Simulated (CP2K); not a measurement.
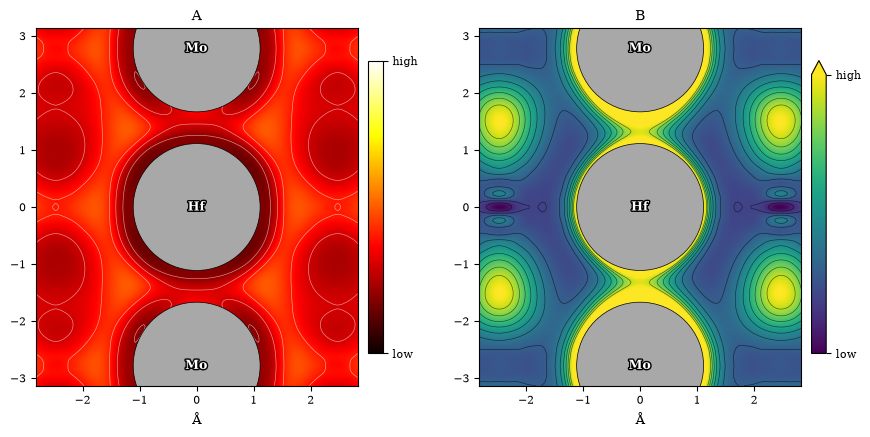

HfMo: 2 fields on the (101) plane of the conventional cell, with unlabelled colour scales. Grey discs cover the atomic cores.

Space group Cmmm; a structure from a database of computed crystals, not necessarily the ambient phase; computed pressure about −6 GPa in this cell.

Level of theory: Kohn-Sham DFT of a periodic cell, r2SCAN with rVV10, GTH-SCAN with UZH-TZVP basis (CP2K).

**Match the panels to the quantities (electron localisation function and valence pseudo-density).**

Panel A: electron localisation function. Panel B: valence pseudo-density. From the grid: Hf–Mo (2.78 Å): ρ is about 0.32 e/Å³ halfway; the ELF is about 0.25 at the midpoint (no shared electron pair shows on this line).

Timing: the CP2K run behind this (2 atoms in its input) took 3.8 min of wall time on one thread of Arm Neoverse V2. Launch command: `OMP_NUM_THREADS=1 cp2k.psmp -i hfmo_scf.inp -o hfmo_scf.out`. The host was shared with other jobs.
